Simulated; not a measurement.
**TiSi: how settings move the results**

Aim, for TiSi: see how the mixing step moves the results, then see how the length of the Broyden history moves the results.

Program: an electronic-structure code. Level of theory: DFT PBEsol, scalar-relativistic, plane waves, PAW. These are calculated values, not measurements.

3 further runs of the same task are left out: 2 that didn't finish, 1 set aside as unsound or not needed. Runs told in other sessions of the task aren't counted.

### Step 1. Starting point

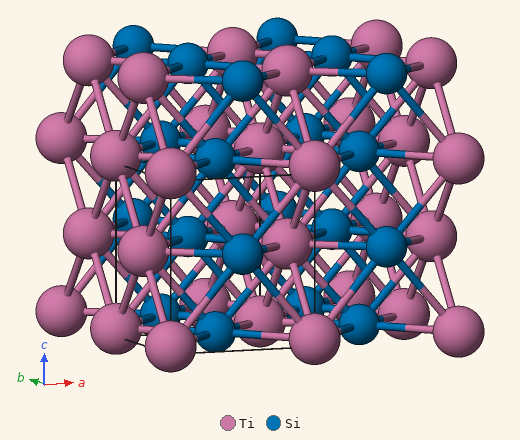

Start, viewed slightly off an axis; titanium pink, silicon blue. 2×2×2 cells are drawn. Atoms on the faces are drawn again on the opposite ones. The cell drawn here is the conventional one.

Structure file:

```cif
data_structure
_symmetry_space_group_name_H-M 'P 1'
_symmetry_Int_Tables_number 1
_cell_length_a 3.7989
_cell_length_b 2.8003
_cell_length_c 2.8003
_cell_angle_alpha 80.359
_cell_angle_beta 90.000
_cell_angle_gamma 90.000
_cell_volume 29.37
loop_
_atom_site_label
_atom_site_type_symbol
_atom_site_fract_x
_atom_site_fract_y
_atom_site_fract_z
_atom_site_occupancy
Ti1 Ti 0.00000 0.04484 0.04484 1
Si1 Si 0.50000 0.55666 0.55666 1
```

Source of the structure: the Materials Project (structure only). It is taken as it stands there.

### Step 2. The base input

input.yaml reads:

```yaml
crystal:
  lattice:
    - [3.798949, 0.0, 0.0]
    - [0.0, 1.806697, 2.139481]
    - [0.0, -1.806697, 2.139481]
  atoms:
    - { symbol: Ti, position: [0.0, 0.044836, 0.044836] }
    - { symbol: Si, position: [0.5, 0.556664, 0.556664] }
basis:
  ecutwfc: 420
kpoints:
  mp_grid: { grid: [12, 16, 16] }
hamiltonian:
  xc: pbesol
scf:
  occupations: { method: gaussian, width: 0.1 }
output:
  forces: true
  stress: true
  eigenvalues: true
  populations: true
```

Its results, from an earlier run: -1548.3061 eV/atom at zero smearing, pressure -4.46 GPa, largest force 0.036 eV/Å, no gap on the mesh, in 6 SCF cycles and 45 s.

### Step 3. Mixing step: 0.05

input.yaml: that of step 2 with these lines changed.

```diff
@@ -16,2 +16,6 @@
   occupations: { method: gaussian, width: 0.1 }
+  mixing: { beta: 0.05 }
+  max_iter: 120
+  lower_state_search: "off"
+  initial_density: { chi_scale: 0, normalization: atom }
 output:
@@ -20,2 +24 @@
   eigenvalues: true
-  populations: true
```

Started as:

```
dft run input.yaml --threads 1 --pin off --max-ram 2560MiB --backend cpu --events-out ev --progress --plain --runs-dir out
```

Output (excerpt; [...] marks lines left out):

```text
Warning: RAYON_NUM_THREADS=1 ignored (pool sized by the plan → 1); use --threads N
[...]
Pseudopotentials: kind: paw
Pseudopotential: Ti, paw, valence charge 12, recommended cutoff 420 eV (normal), Ti.paw
Pseudopotential: Si, paw, valence charge 4, recommended cutoff 420 eV (normal), Si.paw
Functional definition: PBEsol
[...]
Crystal: 2 atoms, lattice volume = 29.369 Å³
Basis set: ecut = 420 eV, 573 PW (Γ), exchange–correlation on 54×40×40 points (8 copies of the dense FFT grid, shifted against one another)
Bands: 12, of which v1, the nominal top of the filled ones, is band 8 counted from 1 (7 counted from 0)
Symmetry: 4 space group operations
Space group: Amm2 (ITA 38), of the structure as read, at distance tolerance 3.1e-5 Å
k-points: 511 of 3072 (time reversal used)
[...]
SCF iter   1: F=—  HF=-3096.821665 eV  |F-HF|=—  |Δ(HF+E_count)|=         —  Δρ=4.63e-2  dr2=5.72e-1  ethr=3.10e-3  ⟨swp⟩=5.0  Hψ=31494  notcnv=0
[...]
SCF iter   8: F=-3096.615525 eV  HF=-3096.615525 eV  |F-HF|=1.41e-9  |Δ(HF+E_count)|=   6.34e-9  Δρ=5.29e-6  dr2=3.70e-9  ethr=6.25e-10  ⟨swp⟩=3.0  Hψ=23841  notcnv=0
the search or the solves at the SCF's close seem to have found levels that the self-consistency loop had missed (the run counts 2). By its estimate they hold under 1e-12 electrons; where the run keeps them, the occupations were computed again with them
[...]
SCF converged after 8 iterations
Free energy (F): -3096.615525 eV
[...]
E sigma→0 (E₀):  -3096.612244 eV
Entropy (-TS):   -0.006563 eV (-3.282 meV/atom)
Fermi energy:    13.167355 eV
[...]
--- Forces (eV/Å), atoms counted from 1 ---
  atom   1  Ti    -0.00000000     0.00000000     0.03621758
  atom   2  Si     0.00000000    -0.00000000    -0.03620049
[...]
--- Stress (GPa, compression-positive) ---
       -3.825138      -0.000000      -0.000000
       -0.000000      -3.955923       0.000000
       -0.000000       0.000000      -5.590140
  P = ⅓ Tr σ = -4.4571 GPa (-44.571 kbar)
--- Band table (eV; the first three rows and the last of 511) ---
  k-point 0: bands = ["-43.2487", "-19.7643", "-19.3651", "-19.2524", "1.5346", "10.8064", "11.5961", "12.1194", "14.8256", "15.5398", "16.0011", "18.3252"]
[...]
```

It took 51 s on 1 thread of Intel Xeon at 2.50GHz (Skylake/Cascade Lake), shared host; peak memory 0.52 GiB.

This run gives -1548.3061 eV/atom at zero smearing, pressure -4.46 GPa, largest force 0.036 eV/Å and no gap on the mesh.

### Step 4. Mixing step set to 0.1

input.yaml: that of step 3 with these lines changed.

```diff
@@ -16,3 +16,3 @@
   occupations: { method: gaussian, width: 0.1 }
-  mixing: { beta: 0.05 }
+  mixing: { beta: 0.1 }
   max_iter: 120
```

Started as:

```
dft run input.yaml --threads 1 --pin off --max-ram 2560MiB --backend cpu --events-out ev --progress --plain --runs-dir out
```

Output (excerpt; [...] marks lines left out):

```text
Warning: RAYON_NUM_THREADS=1 ignored (pool sized by the plan → 1); use --threads N
[...]
[... 4 set-up lines as earlier in the session ...]
[...]
Crystal: 2 atoms, lattice volume = 29.369 Å³
Basis set: ecut = 420 eV, 573 PW (Γ), exchange–correlation on 54×40×40 points (8 copies of the dense FFT grid, shifted against one another)
Bands: 12, of which v1, the nominal top of the filled ones, is band 8 counted from 1 (7 counted from 0)
[... 2 set-up lines as earlier in the session ...]
k-points: 511 of 3072 (time reversal used)
[...]
SCF iter   1: F=—  HF=-3096.821665 eV  |F-HF|=—  |Δ(HF+E_count)|=         —  Δρ=4.63e-2  dr2=5.72e-1  ethr=3.10e-3  ⟨swp⟩=5.0  Hψ=31494  notcnv=0
[...]
SCF iter   8: F=-3096.615525 eV  HF=-3096.615525 eV  |F-HF|=1.59e-9  |Δ(HF+E_count)|=   3.17e-8  Δρ=4.02e-6  dr2=2.52e-9  ethr=6.25e-10  ⟨swp⟩=5.1  Hψ=27972  notcnv=0
[...]
SCF converged after 8 iterations
Free energy (F): -3096.615525 eV
[...]
E sigma→0 (E₀):  -3096.612244 eV
Entropy (-TS):   -0.006563 eV (-3.282 meV/atom)
Fermi energy:    13.167381 eV
[...]
--- Forces (eV/Å), atoms counted from 1 ---
  atom   1  Ti    -0.00000000     0.00000000     0.03621427
  atom   2  Si     0.00000000    -0.00000000    -0.03620269
[...]
--- Stress (GPa, compression-positive) ---
       -3.825146      -0.000000      -0.000000
       -0.000000      -3.955854       0.000000
       -0.000000       0.000000      -5.589961
  P = ⅓ Tr σ = -4.4570 GPa (-44.570 kbar)
--- Band table (eV; the first three rows and the last of 511) ---
  k-point 0: bands = ["-43.2486", "-19.7642", "-19.3650", "-19.2524", "1.5346", "10.8065", "11.5961", "12.1194", "14.8256", "15.5398", "16.0011", "18.3252"]
[...]
```

Wall time 38 s (1 thread of Intel Xeon at 2.50GHz (Skylake/Cascade Lake), shared host); peak memory 0.51 GiB.

Result: -1548.3061 eV/atom at zero smearing, pressure -4.46 GPa, largest force 0.036 eV/Å and no gap on the mesh.

### Step 5. Mixing step set to 0.2

input.yaml: that of step 4 with these lines changed.

```diff
@@ -16,3 +16,3 @@
   occupations: { method: gaussian, width: 0.1 }
-  mixing: { beta: 0.1 }
+  mixing: { beta: 0.2 }
   max_iter: 120
```

Started as:

```
dft run input.yaml --threads 1 --pin off --max-ram 2560MiB --backend cpu --events-out ev --progress --plain --runs-dir out
```

Output (excerpt; [...] marks lines left out):

```text
Warning: RAYON_NUM_THREADS=1 ignored (pool sized by the plan → 1); use --threads N
[...]
[... 4 set-up lines as earlier in the session ...]
[...]
Crystal: 2 atoms, lattice volume = 29.369 Å³
Basis set: ecut = 420 eV, 573 PW (Γ), exchange–correlation on 54×40×40 points (8 copies of the dense FFT grid, shifted against one another)
Bands: 12, of which v1, the nominal top of the filled ones, is band 8 counted from 1 (7 counted from 0)
[... 2 set-up lines as earlier in the session ...]
k-points: 511 of 3072 (time reversal used)
[...]
SCF iter   1: F=—  HF=-3096.821665 eV  |F-HF|=—  |Δ(HF+E_count)|=         —  Δρ=4.63e-2  dr2=5.72e-1  ethr=3.10e-3  ⟨swp⟩=5.0  Hψ=31494  notcnv=0
[...]
SCF iter   8: F=-3096.615525 eV  HF=-3096.615525 eV  |F-HF|=5.13e-10  |Δ(HF+E_count)|=   6.76e-9  Δρ=3.47e-6  dr2=1.80e-9  ethr=6.25e-10  ⟨swp⟩=5.0  Hψ=27062  notcnv=0
[...]
SCF converged after 8 iterations
Free energy (F): -3096.615525 eV
[...]
E sigma→0 (E₀):  -3096.612244 eV
Entropy (-TS):   -0.006563 eV (-3.282 meV/atom)
Fermi energy:    13.167373 eV
[...]
--- Forces (eV/Å), atoms counted from 1 ---
  atom   1  Ti    -0.00000000     0.00000000     0.03620010
  atom   2  Si     0.00000000    -0.00000000    -0.03621023
[...]
--- Stress (GPa, compression-positive) ---
       -3.825018      -0.000000      -0.000000
       -0.000000      -3.955848       0.000000
       -0.000000       0.000000      -5.590068
  P = ⅓ Tr σ = -4.4570 GPa (-44.570 kbar)
--- Band table (eV; the first three rows and the last of 511) ---
  k-point 0: bands = ["-43.2486", "-19.7642", "-19.3651", "-19.2524", "1.5346", "10.8064", "11.5961", "12.1194", "14.8256", "15.5398", "16.0011", "18.3252"]
[...]
```

Wall time 40 s (1 thread of Intel Xeon at 2.50GHz (Skylake/Cascade Lake), shared host); peak memory 0.52 GiB.

Result: -1548.3061 eV/atom at zero smearing, pressure -4.46 GPa, largest force 0.036 eV/Å and no gap on the mesh.

### Step 6. Mixing step: 0.6

input.yaml: that of step 5 with these lines changed.

```diff
@@ -16,3 +16,3 @@
   occupations: { method: gaussian, width: 0.1 }
-  mixing: { beta: 0.2 }
+  mixing: { beta: 0.6 }
   max_iter: 120
```

Started as:

```
dft run input.yaml --threads 1 --pin off --max-ram 2560MiB --backend cpu --events-out ev --progress --plain --runs-dir out
```

Output (excerpt; [...] marks lines left out):

```text
Warning: RAYON_NUM_THREADS=1 ignored (pool sized by the plan → 1); use --threads N
[...]
[... 4 set-up lines as earlier in the session ...]
[...]
Crystal: 2 atoms, lattice volume = 29.369 Å³
Basis set: ecut = 420 eV, 573 PW (Γ), exchange–correlation on 54×40×40 points (8 copies of the dense FFT grid, shifted against one another)
Bands: 12, of which v1, the nominal top of the filled ones, is band 8 counted from 1 (7 counted from 0)
[... 2 set-up lines as earlier in the session ...]
k-points: 511 of 3072 (time reversal used)
[...]
SCF iter   1: F=—  HF=-3096.821665 eV  |F-HF|=—  |Δ(HF+E_count)|=         —  Δρ=4.63e-2  dr2=5.72e-1  ethr=3.10e-3  ⟨swp⟩=5.0  Hψ=31494  notcnv=0
[...]
SCF iter   7: F=-3096.615525 eV  HF=-3096.615525 eV  |F-HF|=1.34e-8  |Δ(HF+E_count)|=   2.15e-7  Δρ=1.12e-5  dr2=1.96e-8  ethr=6.25e-10  ⟨swp⟩=5.3  Hψ=28707  notcnv=0
[...]
SCF converged after 7 iterations
Free energy (F): -3096.615525 eV
[...]
E sigma→0 (E₀):  -3096.612244 eV
Entropy (-TS):   -0.006563 eV (-3.282 meV/atom)
Fermi energy:    13.167367 eV
[...]
--- Forces (eV/Å), atoms counted from 1 ---
  atom   1  Ti    -0.00000000     0.00000000     0.03626271
  atom   2  Si     0.00000000    -0.00000000    -0.03617705
[...]
--- Stress (GPa, compression-positive) ---
       -3.825055      -0.000000      -0.000000
       -0.000000      -3.955969       0.000000
       -0.000000       0.000000      -5.590058
  P = ⅓ Tr σ = -4.4570 GPa (-44.570 kbar)
--- Band table (eV; the first three rows and the last of 511) ---
  k-point 0: bands = ["-43.2486", "-19.7642", "-19.3650", "-19.2524", "1.5346", "10.8064", "11.5961", "12.1194", "14.8256", "15.5398", "16.0011", "18.3252"]
[...]
```

It took 35 s on 1 thread of Intel Xeon at 2.50GHz (Skylake/Cascade Lake), shared host; peak memory 0.51 GiB.

This run gives -1548.3061 eV/atom at zero smearing, pressure -4.46 GPa, largest force 0.036 eV/Å and no gap on the mesh.

### Step 7. Mixing step set to 0.8

input.yaml: that of step 6 with these lines changed.

```diff
@@ -16,3 +16,3 @@
   occupations: { method: gaussian, width: 0.1 }
-  mixing: { beta: 0.6 }
+  mixing: { beta: 0.8 }
   max_iter: 120
```

Started as:

```
dft run input.yaml --threads 1 --pin off --max-ram 2560MiB --backend cpu --events-out ev --progress --plain --runs-dir out
```

Output (excerpt; [...] marks lines left out):

```text
Warning: RAYON_NUM_THREADS=1 ignored (pool sized by the plan → 1); use --threads N
[...]
[... 4 set-up lines as earlier in the session ...]
[...]
Crystal: 2 atoms, lattice volume = 29.369 Å³
Basis set: ecut = 420 eV, 573 PW (Γ), exchange–correlation on 54×40×40 points (8 copies of the dense FFT grid, shifted against one another)
Bands: 12, of which v1, the nominal top of the filled ones, is band 8 counted from 1 (7 counted from 0)
[... 2 set-up lines as earlier in the session ...]
k-points: 511 of 3072 (time reversal used)
[...]
SCF iter   1: F=—  HF=-3096.821665 eV  |F-HF|=—  |Δ(HF+E_count)|=         —  Δρ=4.63e-2  dr2=5.72e-1  ethr=3.10e-3  ⟨swp⟩=5.0  Hψ=31494  notcnv=0
[...]
SCF iter   7: F=-3096.615525 eV  HF=-3096.615525 eV  |F-HF|=6.58e-8  |Δ(HF+E_count)|=   3.55e-7  Δρ=1.85e-5  dr2=7.51e-8  ethr=6.25e-10  ⟨swp⟩=5.2  Hψ=28682  notcnv=0
[...]
SCF converged after 7 iterations
Free energy (F): -3096.615525 eV
[...]
E sigma→0 (E₀):  -3096.612244 eV
Entropy (-TS):   -0.006563 eV (-3.282 meV/atom)
Fermi energy:    13.167471 eV
[...]
--- Forces (eV/Å), atoms counted from 1 ---
  atom   1  Ti    -0.00000000     0.00000000     0.03626233
  atom   2  Si     0.00000000    -0.00000000    -0.03617381
[...]
--- Stress (GPa, compression-positive) ---
       -3.824829      -0.000000      -0.000000
       -0.000000      -3.955768       0.000000
       -0.000000       0.000000      -5.589626
  P = ⅓ Tr σ = -4.4567 GPa (-44.567 kbar)
--- Band table (eV; the first three rows and the last of 511) ---
  k-point 0: bands = ["-43.2483", "-19.7639", "-19.3648", "-19.2521", "1.5346", "10.8065", "11.5961", "12.1195", "14.8258", "15.5400", "16.0013", "18.3252"]
[...]
```

Run time: 37 s. Hardware: 1 thread of Intel Xeon at 2.50GHz (Skylake/Cascade Lake), shared host; peak memory 0.51 GiB.

Read-out: -1548.3061 eV/atom at zero smearing, pressure -4.46 GPa, largest force 0.036 eV/Å and no gap on the mesh.

[end of part 1 of 2]
